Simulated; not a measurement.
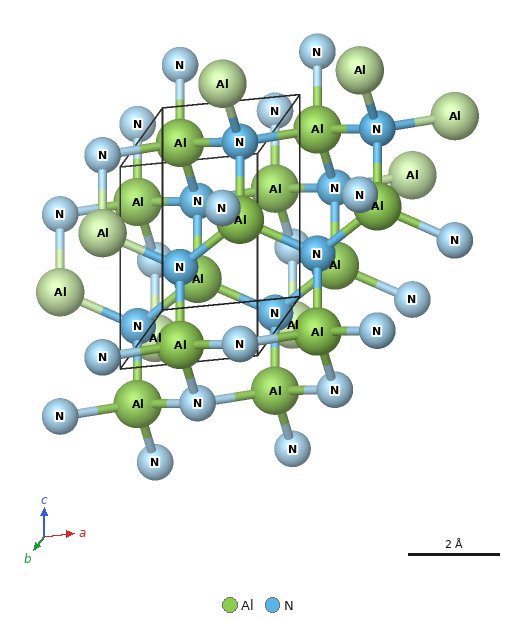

*The input geometry (ball-and-stick view of the cell of the calculation, repeated 2 × 2 × 1, seen at an oblique angle; neighbours outside the cell are drawn fainter). An atom can appear more than once, as a periodic image.*

## Run report: AlN, single-point calculation

AlN (P6₃mc, 4 atoms in the cell), computed with DFT PBE, scalar-relativistic, plane waves, PAW, PAW set soft_1, no spin polarisation.

The structure derives from an entry of the Crystallography Open Database. Figures and captions count atoms from 1; the log counts them from 0 in places.

The input
```yaml
crystal:
  lattice:
    - [3.1110021516, 0.0, 0.0]
    - [-1.5555010758, 2.6942068945, 0.0]
    - [0.0, 0.0, 4.978]
  atoms:
    - { symbol: Al, position: [0.3333333333, 0.6666666667, 0.0] }
    - { symbol: Al, position: [0.6666666667, 0.3333333333, 0.5] }
    - { symbol: "N", position: [0.3333333333, 0.6666666667, 0.385] }
    - { symbol: "N", position: [0.6666666667, 0.3333333333, 0.885] }
basis:
  ecutwfc: 420
kpoints:
  mp_grid: { grid: [6, 6, 4] }
hamiltonian:
  xc: pbe
  pseudopotentials: { kind: paw, paw: { folder: soft_1 } }
scf:
  occupations: { method: gaussian, width: 0.1 }
output:
  forces: true
  stress: true
  eigenvalues: true
```

Launched with:
```bash
dft run input.yaml --threads 4 --pin off --max-ram 12288MiB --backend cpu --events-out ev --progress --plain --runs-dir out
```

Output
```
Engine: dft, aarch64-unknown-linux-gnu
Pseudopotentials: kind: paw
Pseudopotential: Al, paw, valence charge 3, recommended cutoff 420 eV (normal), [file]
Pseudopotential: N, paw, valence charge 5, recommended cutoff 420 eV (normal), [file]
Functional definition: PBE
  parameter kappa = 0.804
  parameter beta = 0.06672455060314922
  exchange = pbe_x(kappa = kappa, mu = beta*pi^2/3)
  correlation = pbe_c(beta = beta)
Crystal: 4 atoms, lattice volume = 41.724 Å³
Basis set: ecut = 420 eV, 809 PW (Γ), exchange–correlation on 48×48×72 points (8 copies of the dense FFT grid, shifted against one another)
Bands: 12, of which v1, the nominal top of the filled ones, is band 8 counted from 1 (7 counted from 0)
Symmetry: 12 space group operations
Space group: P63mc (ITA 186), of the structure as read, at distance tolerance 3.5e-5 Å
k-points: 21 of 144 (time reversal used)
Non-local potential: Al, projectors of the file, l = 0: 2, l = 1: 2, l = 2: 1
Non-local potential: N, projectors of the file, l = 0: 2, l = 1: 2, l = 2: 1
PAW form: soft (Blöchl's): semilocal exchange-correlation on the pseudo side does not see the compensation charge
PAW one-centre angular grid: Al, 110 points (default); XC on 64 Gauss nodes
PAW one-centre angular grid: N, 110 points (default); XC on 64 Gauss nodes
Initial density: superposition of atomic densities (chi_scale 0.1, normalization cell, long waves kept (reshape's long-wave potential 0.00 eV rms))
Initial wavefunctions: pseudopotential atomic-orbital guess
Functional: x = pbe(κ = 0.804, μ = 0.2195149727645171), c = pbe(β = 0.06672455060314922)
SCF iter   1: F=—  HF=-1851.410428 eV  |F-HF|=—  |Δ(HF+E_count)|=         —  Δρ=1.39e-1  dr2=9.85e0  ethr=3.10e-3  ⟨swp⟩=5.1  Hψ=1487  notcnv=0
preconditioner: auto → none  [insulator: Δε(μ)=5.406 eV  Ē_g=14.275 eV  σ=0.100 eV  W_gap=1.00  n_scr=2 (ndim 8)  ℏωp=23.0 eV  f_vac=0.000  D(μ)=0.00/eV (n_scr^D=0)  ε∞_Penn≈3.6]
SCF iter   2: F=—  HF=-1848.592573 eV  |F-HF|=—  |Δ(HF+E_count)|=    2.82e0  Δρ=3.60e-2  dr2=3.95e-1  ethr=3.10e-3  ⟨swp⟩=2.9  Hψ=735  notcnv=0
SCF iter   3: F=—  HF=-1848.510522 eV  |F-HF|=—  |Δ(HF+E_count)|=   8.21e-2  Δρ=1.40e-2  dr2=4.83e-2  ethr=2.47e-3  ⟨swp⟩=1.0  Hψ=284  notcnv=0
SCF iter   4: F=—  HF=-1848.504918 eV  |F-HF|=—  |Δ(HF+E_count)|=   5.60e-3  Δρ=5.20e-4  dr2=5.40e-5  ethr=3.02e-4  ⟨swp⟩=1.0  Hψ=253  notcnv=0
SCF iter   5: F=—  HF=-1848.505024 eV  |F-HF|=—  |Δ(HF+E_count)|=   1.06e-4  Δρ=7.55e-5  dr2=8.37e-7  ethr=3.38e-7  ⟨swp⟩=2.0  Hψ=420  notcnv=0
SCF iter   6: F=-1848.505025 eV  HF=-1848.505025 eV  |F-HF|=2.88e-8  |Δ(HF+E_count)|=   5.66e-7  Δρ=1.00e-5  dr2=3.52e-8  ethr=6.25e-10  ⟨swp⟩=5.7  Hψ=1398  notcnv=0
SCF 1 converged in 6 iterations: F = -1848.505025 eV  dr2 = 3.52e-8
  greatest PAW one-centre occupation: 0.789 electrons in one spin orbital (limit 2), on the N atom at site 3 (counted from 0), in its partial waves of l = 0
```

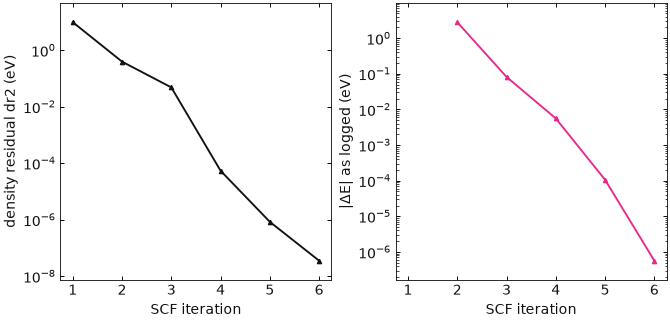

*Convergence of the self-consistent field: density residual dr2 and size of the energy change against the SCF iteration.*

The residual falls at every step.

```
SCF converged after 6 iterations
Free energy (F): -1848.505025 eV
Harris-Foulkes:  -1848.505025 eV  (|F-HF|=2.88e-8)
Internal energy: -1848.505025 eV  (E = F + TS)
E sigma→0 (E₀):  -1848.505025 eV
Fermi energy:    9.289886 eV
--- Per-component energies (eV) ---
  E_band       = 30.550003
  E_kinetic    = 313.566551
  E_local      = -420.587323  (includes V_loc(G=0)·N_el)
  E_nonlocal   = 89.128534
  E_hartree    = 155.388900
  E_xc         = -198.198064
  E_vxc        = -214.101010  (∫ρ·V_xc dr)
  E_paw        = -1195.770707  (= ΣΔE_a)
  E_vpaw       = -48.232269  (= ΣTr[D̂ρ^β])
  E_aug_tail   = 0.001772  (compensation charges beyond the density's cutoff)
  E_ewald      = -592.034687
  E_smearing   = -0.000000  (= −TS)
  E_closure    = 0.000000  (closes the sum)
  Σ components = -1848.505025   (vs F -1848.505025, Δ=0.00e0)
--- Forces (eV/Å), atoms counted from 1 ---
  atom   1  Al     0.00000000    -0.00000000     0.17926252
  atom   2  Al     0.00000000     0.00000000     0.17926252
  atom   3  N      0.00000000     0.00000000    -0.17920711
  atom   4  N      0.00000000    -0.00000000    -0.17920711
  max |Σ_I F_I| component: 1.11e-4 eV/Å
--- Stress (GPa, compression-positive) ---
        4.581133      -0.000000       0.000000
        0.000000       4.581133       0.000000
        0.000000       0.000000       2.707537
  P = ⅓ Tr σ = 3.9566 GPa (39.566 kbar)
--- Band table (eV; the first three rows and the last of 21) ---
  k-point 0: bands = ["-8.0207", "-5.8781", "1.1917", "6.2692", "6.2692", "6.9183", "6.9183", "7.2126", "11.3671", "13.8341", "17.8211", "18.3066"]
  k-point 1: bands = ["-7.7841", "-6.3096", "1.9897", "5.9926", "6.3595", "6.3595", "6.8184", "6.8184", "12.3422", "13.9564", "17.4751", "18.2770"]
  k-point 2: bands = ["-7.1342", "-7.1342", "3.8573", "3.8573", "6.5841", "6.5841", "6.5841", "6.5841", "13.6502", "13.6502", "17.5047", "17.5047"]
  k-point 20: bands = ["-5.4816", "-5.4816", "2.3252", "2.3252", "3.2890", "3.2890", "6.3933", "6.3933", "14.5983", "14.5983", "14.9621", "14.9621"]
```

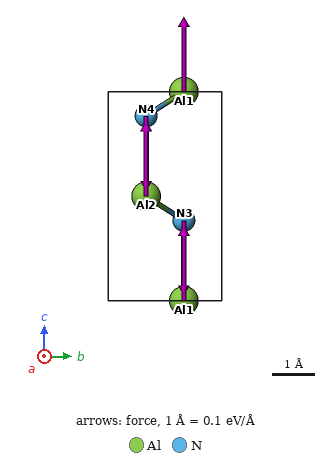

*Forces on the atoms as pink arrows (ball-and-stick view of the cell of the calculation, along the a axis; atoms are numbered from 1 in the order of the input).*

The largest act on Al1, Al2 (0.18 eV/Å); N3, N4 (0.18 eV/Å). The geometry is not a stationary point of this energy.

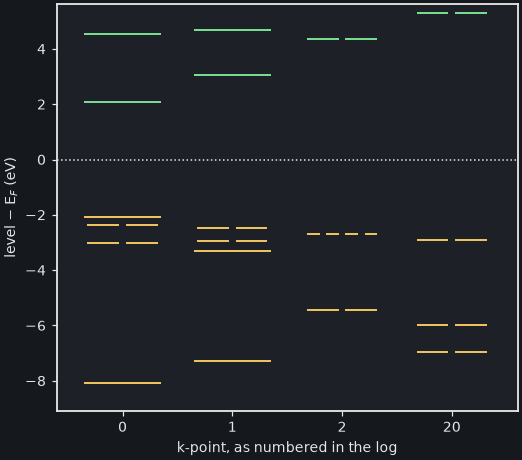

*Kohn–Sham levels near the Fermi level (dotted) at the few k-points that the log prints; levels within 0.02 eV of each other stand side by side.*

Among these points the highest filled and lowest empty levels are 4.15 eV apart, which is the gap on the mesh.

Summary

| quantity | value |
| --- | --- |
| outcome | converged |
| space group (tolerance 0.01 Å) | P6₃mc (186) |
| electrons treated | 16 |
| free energy | −1848.5050 eV |
| Fermi energy | 9.290 eV |
| gap on the k-point mesh | 4.15 eV |
| pressure | 3.96 GPa |
| largest force (length of the vector) | 0.179 eV/Å |
| hardware | 4 threads of Arm Neoverse V2, 24 GiB of memory available, shared host |
| peak memory | 0.27 GiB |
